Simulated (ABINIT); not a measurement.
**Run report: YbH₃, optical-spectrum calculation (part 1 of 2)**

System: YbH₃ (4 atoms in the cell).
Method: Kohn-Sham DFT of a periodic cell, PBE, PseudoDojo NC SR PBE v0.4 lanthanides 3+ (4f in core; v0.4.1 standard for the other elements), spin-polarised (ABINIT 10.8.3).

The structure derives from a Materials Project entry.

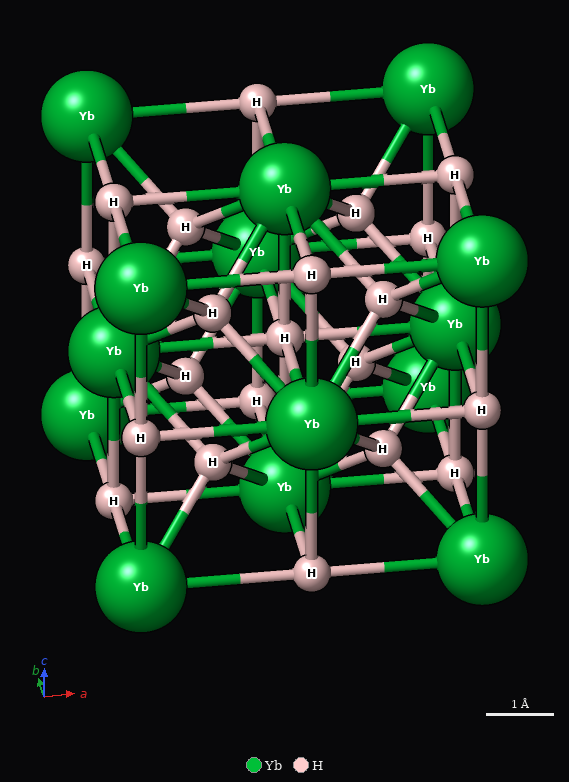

**Figure 1.** The structure as given in the input (ball-and-stick view of the cell 4 times as large as that of the calculation, set on its symmetry axes, seen at an oblique angle). An atom can appear more than once, as a periodic image.

## Input
```
# Datasets
ndtset 3

# Pseudopotentials
pp_dirpath "./"
pseudos "Yb.upf, H.upf"

# Structure
structure "poscar:POSCAR"
natom 4

# Plane-wave basis
ecut 36.0

# k points
ngkpt 6 6 6
nshiftk 4
shiftk
     0.5000000000     0.5000000000     0.5000000000
     0.5000000000     0.0000000000     0.0000000000
     0.0000000000     0.5000000000     0.0000000000
     0.0000000000     0.0000000000     0.5000000000
istwfk *1

# Exchange and correlation
ixc 11

# Bands and occupations
occopt 3
tsmear 0.00183747

# Spin
nsppol 2
spinat
     0.0000000000     0.0000000000     1.0000000000
     0.0000000000     0.0000000000     0.0000000000
     0.0000000000     0.0000000000     0.0000000000
     0.0000000000     0.0000000000     0.0000000000

# SCF cycle
nstep 80
nnsclo 2

# Output
iomode 3
prteig 0
prtebands 0

# Dataset 1: ground state
nband1 15
tolvrs1 1.0e-12
prtden1 1
prtwf1 0
kptopt1 1

# Dataset 2: empty bands at fixed density
iscf2 -3
getden2 1
nband2 17
nbdbuf2 4
tolwfr2 1.0e-12
nstep2 120
prtden2 0
kptopt2 1

# Dataset 3: wave functions and velocity matrix elements in the full zone
optdriver3 8
wfk_task3 "wfk_optics_fullbz"
getwfk3 2
nband3 13
kptopt3 1
prtevk3 1
inclvkb3 2
```

## File POSCAR
```
YbH3
1.0
    0.0000000000      2.6049710000      2.6049710000
    2.6049710000      0.0000000000      2.6049710000
    2.6049710000      2.6049710000      0.0000000000
Yb H
1 3
Direct
    0.0000000000      0.0000000000      0.0000000000  Yb
    0.5000000000      0.5000000000      0.5000000000  H
    0.2500000000      0.2500000000      0.2500000000  H
    0.7500000000      0.7500000000      0.7500000000  H
```

## File optic.abi
```
&FILES
 ddkfile_1 = 'runo_DS3_1_EVK.nc',
 ddkfile_2 = 'runo_DS3_2_EVK.nc',
 ddkfile_3 = 'runo_DS3_3_EVK.nc',
 wfkfile = 'runo_DS3_WFK.nc'
/
&PARAMETERS
 broadening = 0.007350,
 domega = 0.002,
 maxomega = 0.8,
 scissor = 0.000000,
 tolerance = 0.002
/
&COMPUTATIONS
 num_lin_comp = 1,
 lin_comp = 11,
 num_nonlin_comp = 0
/
```

Machine: 1 thread of Intel Xeon (Sapphire Rapids), 32 GiB of memory available, shared host.

Command:
```bash
abinit run.abi > log 2>&1
optic optic.abi > optic.log 2>&1
```

## Output
```
.Version 10.8.3 of ABINIT
 DATASET    1 : space group Fm -3 m (#225); Bravais cF (face-center cubic)
================================================================================
 Values of the parameters that define the memory need for DATASET  1.
     intxc =       0    ionmov =       0      iscf =       7    lmnmax =       8
     lnmax =       8     mgfft =      40  mpssoang =       4    mqgrid =    3001
     natom =       4  nloc_mem =       1    nspden =       2   nspinor =       1
    nsppol =       2      nsym =      48    n1xccc =    2501    ntypat =       2
    occopt =       3   xclevel =       2
       mpw =        2478          nfft =       64000          nkpt =          28
================================================================================
================================================================================

 DATASET    2 : space group Fm -3 m (#225); Bravais cF (face-center cubic)
================================================================================
 Values of the parameters that define the memory need for DATASET  2.
     intxc =       0    ionmov =       0      iscf =      -3    lmnmax =       8
     lnmax =       8     mgfft =      40  mpssoang =       4    mqgrid =    3001
     natom =       4  nloc_mem =       1    nspden =       2   nspinor =       1
    nsppol =       2      nsym =      48    n1xccc =    2501    ntypat =       2
    occopt =       3   xclevel =       2
       mpw =        2478          nfft =       64000          nkpt =          28
================================================================================
================================================================================

 DATASET    3 : space group Fm -3 m (#225); Bravais cF (face-center cubic)
================================================================================
 Values of the parameters that define the memory need for DATASET  3.
     intxc =       0    ionmov =       0      iscf =       7    lmnmax =       8
     lnmax =       8     mgfft =      40  mpssoang =       4    mqgrid =    3001
     natom =       4  nloc_mem =       1    nspden =       2   nspinor =       1
    nsppol =       2      nsym =      48    n1xccc =    2501    ntypat =       2
    occopt =       3   xclevel =       2
       mpw =        2478          nfft =       64000          nkpt =          28
================================================================================
================================================================================

--------------------------------------------------------------------------------
------------- Echo of variables that govern the present computation ------------
--------------------------------------------------------------------------------
 -outvars: echo values of preprocessed input variables --------
            acell      1.0000000000E+00  1.0000000000E+00  1.0000000000E+00 Bohr
              amu      1.73040000E+02  1.00794000E+00
             ecut      3.60000000E+01 Hartree
           getden1          0
           getden2          1
           getden3          0
           getwfk1          0
           getwfk2          0
           getwfk3          2
             iscf1          7
             iscf2         -3
             iscf3          7
              ixc          11
           jdtset        1    2    3
         kptrlatt        6   -6    6     -6    6    6     -6   -6    6
          kptrlen      5.90721811E+01
            natom           4
            nband1         15
            nband2         17
            nband3         13
           nbdbuf1          0
           nbdbuf2          4
           nbdbuf3          0
           ndtset           3
            ngfft          40      40      40
             nkpt          28
           nnsclo           2
           nspden           2
           nsppol           2
            nstep1         80
            nstep2        120
            nstep3         80
             nsym          48
           ntypat           2
           occopt           3
        optdriver1          0
        optdriver2          0
        optdriver3          8
           prtden1          1
           prtden2          0
           prtden3          1
        prtebands           0
           prteig           0
           prtevk1          0
           prtevk2          0
           prtevk3          1
            prtwf1          0
            prtwf2          1
            prtwf3          1
            rprim      0.0000000000E+00  4.9226817559E+00  4.9226817559E+00
                       4.9226817559E+00  0.0000000000E+00  4.9226817559E+00
                       4.9226817559E+00  4.9226817559E+00  0.0000000000E+00
           shiftk      5.00000000E-01  5.00000000E-01  5.00000000E-01
          spgroup         225
           spinat      0.0000000000E+00  0.0000000000E+00  1.0000000000E+00
                       0.0000000000E+00  0.0000000000E+00  0.0000000000E+00
                       0.0000000000E+00  0.0000000000E+00  0.0000000000E+00
                       0.0000000000E+00  0.0000000000E+00  0.0000000000E+00
           tolvrs1     1.00000000E-12
           tolvrs2     0.00000000E+00
           tolvrs3     0.00000000E+00
           tolwfr1     0.00000000E+00
           tolwfr2     1.00000000E-12
           tolwfr3     0.00000000E+00
           tsmear      1.83747000E-03 Hartree
            typat      1  2  2  2
         wfk_task1          0
         wfk_task2          0
         wfk_task3          7
           xangst      0.0000000000E+00  0.0000000000E+00  0.0000000000E+00
                       2.6049710000E+00  2.6049710000E+00  2.6049710000E+00
                       1.3024855000E+00  1.3024855000E+00  1.3024855000E+00
                       3.9074565000E+00  3.9074565000E+00  3.9074565000E+00
            xcart      0.0000000000E+00  0.0000000000E+00  0.0000000000E+00
                       4.9226817559E+00  4.9226817559E+00  4.9226817559E+00
                       2.4613408780E+00  2.4613408780E+00  2.4613408780E+00
                       7.3840226339E+00  7.3840226339E+00  7.3840226339E+00
             xred      0.0000000000E+00  0.0000000000E+00  0.0000000000E+00
                       5.0000000000E-01  5.0000000000E-01  5.0000000000E-01
                       2.5000000000E-01  2.5000000000E-01  2.5000000000E-01
                       7.5000000000E-01  7.5000000000E-01  7.5000000000E-01
            znucl       70.00000    1.00000

================================================================================

 chkinp: Checking input parameters for consistency, jdtset=   1.

 chkinp: Checking input parameters for consistency, jdtset=   2.

 chkinp: Checking input parameters for consistency, jdtset=   3.

================================================================================
== DATASET  1 ==================================================================

--- !DatasetInfo
iteration_state: {dtset: 1, }
dimensions: {natom: 4, nkpt: 28, mband: 15, nsppol: 2, nspinor: 1, nspden: 2, mpw: 2478, }
cutoff_energies: {ecut:  36.0, pawecutdg:  -1.0, }
electrons: {nelect:   1.40000000E+01, charge:   0.00000000E+00, occopt:   3.00000000E+00, tsmear:   1.83747000E-03, }
meta: {optdriver: 0, ionmov: 0, optcell: 0, iscf: 7, paral_kgb: 0, }
...

 Exchange-correlation functional for the present dataset will be:
  GGA: Perdew-Burke-Ernzerhof functional - ixc=11
  J.P.Perdew, K.Burke, M.Ernzerhof, PRL 77, 3865 (1996)

 Real(R)+Recip(G) space primitive vectors, cartesian coordinates (Bohr,Bohr^-1):
 R(1)=  0.0000000  4.9226818  4.9226818  G(1)= -0.1015707  0.1015707  0.1015707
 R(2)=  4.9226818  0.0000000  4.9226818  G(2)=  0.1015707 -0.1015707  0.1015707
 R(3)=  4.9226818  4.9226818  0.0000000  G(3)=  0.1015707  0.1015707 -0.1015707
 Unit cell volume ucvol=  2.3858068E+02 bohr^3
 Angles (23,13,12)=  6.00000000E+01  6.00000000E+01  6.00000000E+01 degrees

 getcut: wavevector=  0.0000  0.0000  0.0000  ngfft=  40  40  40
         ecut(hartree)=     36.000   => boxcut(ratio)=   2.12729

--- Pseudopotential description ------------------------------------------------
- pspini: atom type   1  psp file is ./Yb.upf
  70.00000  11.00000  180302                  znucl, zion, pspdat
12 -101130 3 -1 1990                          pspcod,pspxc,lmax,lloc,mmax
     nproj     2     2     2     2

- pspini: atom type   2  psp file is ./H.upf
   1.00000   1.00000  171031                  znucl, zion, pspdat
12 -101130 1 -1 1166                          pspcod,pspxc,lmax,lloc,mmax
     nproj     2     1     0     0

   3.98983808E+02                                ecore*ucvol(ha*bohr**3)
--------------------------------------------------------------------------------

================================================================================

--- !BeginCycle
iteration_state: {dtset: 1, }
solver: {iscf: 7, nstep: 80, nline: 4, wfoptalg: 0, }
tolerances: {tolvrs: 1.00E-12, }
...

     iter   Etot(hartree)      deltaE(h)  residm     vres2   difmagsph maxmagsph
 ETOT  1  -48.361450739178    -4.836E+01 5.117E-02 3.861E+02 1.494E-02 1.494E-02
 ETOT  2  -48.402160354259    -4.071E-02 1.089E-02 1.446E+01 3.466E-03 1.268E-02
 ETOT  3  -48.403201506115    -1.041E-03 2.287E-04 3.303E-01 5.494E-03 7.189E-03
 ETOT  4  -48.403222259192    -2.075E-05 1.009E-05 2.621E-02 3.207E-03 3.982E-03
 ETOT  5  -48.403226090368    -3.831E-06 3.907E-07 4.521E-03 2.455E-03 1.813E-03
 ETOT  6  -48.403226970914    -8.805E-07 2.072E-08 1.676E-04 1.518E-03 2.949E-04
 ETOT  7  -48.403226990517    -1.960E-08 1.835E-09 9.603E-06 2.367E-04 5.825E-05
 ETOT  8  -48.403226991459    -9.421E-10 2.227E-10 3.013E-07 4.623E-05 1.202E-05
 ETOT  9  -48.403226991494    -3.490E-11 3.330E-11 8.251E-09 1.021E-05 1.809E-06
 ETOT 10  -48.403226991495    -1.144E-12 5.421E-12 8.678E-10 1.073E-06 7.353E-07
 ETOT 11  -48.403226991497    -1.613E-12 9.174E-13 9.520E-12 6.719E-07 6.340E-08
 ETOT 12  -48.403226991496     5.898E-13 1.557E-13 2.136E-13 5.910E-08 0.000E+00

 At SCF step   12       vres2   =  2.14E-13 < tolvrs=  1.00E-12 =>converged.

 Cartesian components of stress tensor (hartree/bohr^3)
  sigma(1 1)=  3.24055063E-04  sigma(3 2)=  0.00000000E+00
  sigma(2 2)=  3.24055063E-04  sigma(3 1)=  0.00000000E+00
  sigma(3 3)=  3.24055063E-04  sigma(2 1)=  0.00000000E+00

--- !ResultsGS
iteration_state: {dtset: 1, }
comment   : Summary of ground state results
lattice_vectors:
- [  0.0000000,   4.9226818,   4.9226818, ]
- [  4.9226818,   0.0000000,   4.9226818, ]
- [  4.9226818,   4.9226818,   0.0000000, ]
lattice_lengths: [   6.96172,    6.96172,    6.96172, ]
lattice_angles: [ 60.000,  60.000,  60.000, ] # degrees, (23, 13, 12)
lattice_volume:   2.3858068E+02
convergence: {deltae:  5.898E-13, res2:  2.136E-13, residm:  1.557E-13, diffor: null, }
etotal    :  -4.84032270E+01
entropy   :   0.00000000E+00
fermie    :   2.70696614E-01
cartesian_stress_tensor: # hartree/bohr^3
- [  3.24055063E-04,   0.00000000E+00,   0.00000000E+00, ]
- [  0.00000000E+00,   3.24055063E-04,   0.00000000E+00, ]
- [  0.00000000E+00,   0.00000000E+00,   3.24055063E-04, ]
pressure_GPa:  -9.5340E+00
xred      :
- [  0.0000E+00,   0.0000E+00,   0.0000E+00, Yb]
- [  5.0000E-01,   5.0000E-01,   5.0000E-01,  H]
- [  2.5000E-01,   2.5000E-01,   2.5000E-01,  H]
- [  7.5000E-01,   7.5000E-01,   7.5000E-01,  H]
cartesian_forces: # hartree/bohr
- [ -0.00000000E+00,  -0.00000000E+00,  -0.00000000E+00, ]
- [ -0.00000000E+00,  -0.00000000E+00,  -0.00000000E+00, ]
- [ -0.00000000E+00,  -0.00000000E+00,  -0.00000000E+00, ]
- [ -0.00000000E+00,  -0.00000000E+00,  -0.00000000E+00, ]
force_length_stats: {min:   0.00000000E+00, max:   0.00000000E+00, mean:   0.00000000E+00, }
...

 Integrated electronic and magnetization densities in atomic spheres:
```

The ABINIT run behind this (4 atoms in its input) needed 4.1 min on one thread of Intel Xeon Platinum 8488C (Sapphire Rapids). The machine was shared with other jobs, which can slow a run.
